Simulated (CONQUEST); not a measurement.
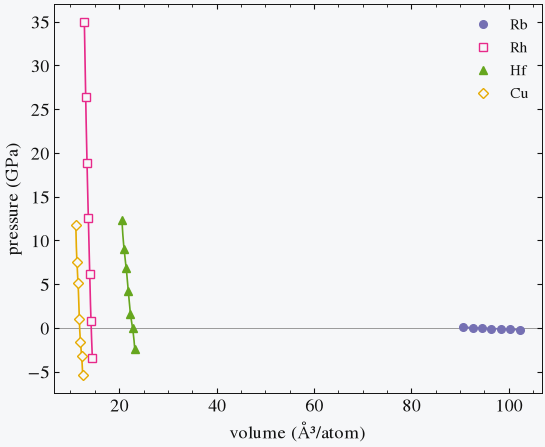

The picture above shows the pressure against volume, with one curve for each element, for Cu, Hf, Rb and Rh (all in space group Fm-3m (No. 225)).

Computed with CONQUEST 1.3: DFT in numerical atomic orbitals with pseudopotentials, no spin polarisation; energies at scaled volumes of the given cell, shape and fractions fixed, counted from the fit's minimum, third-order Birch-Murnaghan fit. Level: PBE.

- occupations: Fermi–Dirac
- smearing width: 0.05 eV
- potentials: PseudoDojo NC PBE

Settings that differ: Rb: k mesh 5×5×4; Rh: k mesh 8×8×6; Hf: k mesh 9×9×6; Cu: k mesh 10×10×7.

**Order the curves by fitted equilibrium volume, smallest first.**

Cu 11.931, Rh 14.268, Hf 22.699, Rb 92.989 Å³/atom.

**Order the curves by fitted bulk modulus, smallest first.**

Rb 2.9, Hf 107.9, Cu 129.1, Rh 258.0 GPa.

**For Rb: what does the pressure do across the range?**

It falls from 0.07 GPa at volume 90.7 Å³/atom to −0.22 GPa at 102.2 Å³/atom, and changes sign near 93.0 Å³/atom.

Timing: 4 timed runs behind this (PBE equation of state) needed 5.6 to 17 min of wall time each, on one thread of various AMD EPYC and Intel Xeon processors. The hosts were shared, so the times are rough.
